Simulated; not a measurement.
# Lattice vibrations of GaN along high-symmetry lines

GaN in the cubic space group Fm3̄m, with a = 4.179 Å. The plot shows phonons computed with LDA from force constants that density-functional perturbation theory gave on 4 × 4 × 4 wavevectors (a plane-wave cutoff of 1143 eV and 12 × 12 × 12 k-points), at the computed lattice constants. The density of states beside it is slightly smoothed.

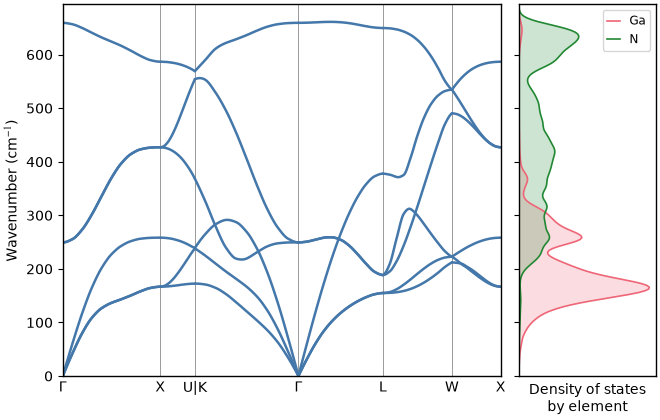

## Read from the plot

1. Which of the acoustic branches coincide along a line from Γ?
2. How many atoms does the primitive cell hold, judging by the number of branches?
3. What do the slopes of the acoustic branches at Γ tell?
4. What is the highest frequency on the path, in cm⁻¹ and in THz?

## Answers

1. Along Γ–X, for example, the two lowest branches coincide: they are the transverse acoustic pair, which reaches 167 cm⁻¹ at X.
2. Two: there are 6 branches, three for each atom.
3. The slopes of the acoustic branches next to Γ give speeds of sound towards X of 5.4 km/s for the two transverse waves and 7.7 km/s for the longitudinal one.
4. 661 cm⁻¹, which is 19.82 THz.

In the lowest 30 % of the frequency range Ga has 97 % of the density of states, in the highest quarter N has 97 %. Close to Γ the long-range electric field of the longitudinal optical vibrations matters: towards X the highest mode starts at 659 cm⁻¹, while without that field no zone-centre mode would lie above 249 cm⁻¹.

GaN normally takes another structure (P6₃mc).

Run time: 3.6 min on 4 threads of Arm Neoverse V1, shared host (DFPT phonons, LDA, GaN, 2 atoms, k-mesh 12×12×12, cutoff 1142.9 eV, q-mesh 4×4×4).
